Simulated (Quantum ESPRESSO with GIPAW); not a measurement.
# Chemical-shift anisotropy of ¹⁹F in BaLiF₃

BaLiF₃ in the cubic space group Pm3̄m. GIPAW with PBEsol, as programmed for Quantum ESPRESSO, gave the shielding tensors, after atoms and cell had been relaxed. Shifts (zero: CFCl₃) follow from the shieldings by a line fitted to 13 measured values of other solids, which scatter about it by 7.2 ppm. The plot shows what the F site would give in a powder that doesn't spin, from the shielding tensor alone; couplings to other nuclei are left out, and 2.0 ppm of broadening is added. The tensor is scaled by the slope of the line, as the shift is.

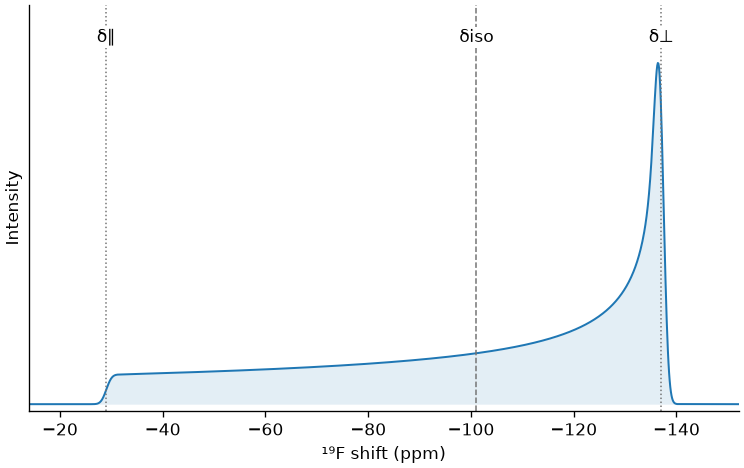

Each F atom has two Li and four Ba at 1.98 to 2.80 Å. Two of the three principal shifts coincide, so the pattern has one high edge at δ⊥ = −137.0 ppm, where the field lies across the unique axis, and runs out at δ∥ = −29.0 ppm, where it lies along it. Far more crystallites have the axis across the field than along it, which is why the edge at δ⊥ is the high one. The span is 108.0 ppm. Fast spinning at the magic angle would gather all this into one line at the mean, −101.0 ppm.

Unless a measurement is named, the values are calculated.

Measured cost of this study's runs, whether or not they are used above (PBEsol, BaLiF3, 5 atoms, k-mesh 4×4×4, cutoff 55 Ry), all on 4 MPI ranks of Intel Xeon Platinum 8488C (Sapphire Rapids), shared host:

| program | run | wall time |
| --- | --- | --- |
| Quantum ESPRESSO's pw.x | SCF | 12 s |
| Quantum ESPRESSO's gipaw.x | NMR shieldings | 25 s |

Each time is that of one step. Some steps read the files of earlier runs, which need not all be listed here.

[This study's Quantum ESPRESSO runs used a patched development version (8.0dev).]
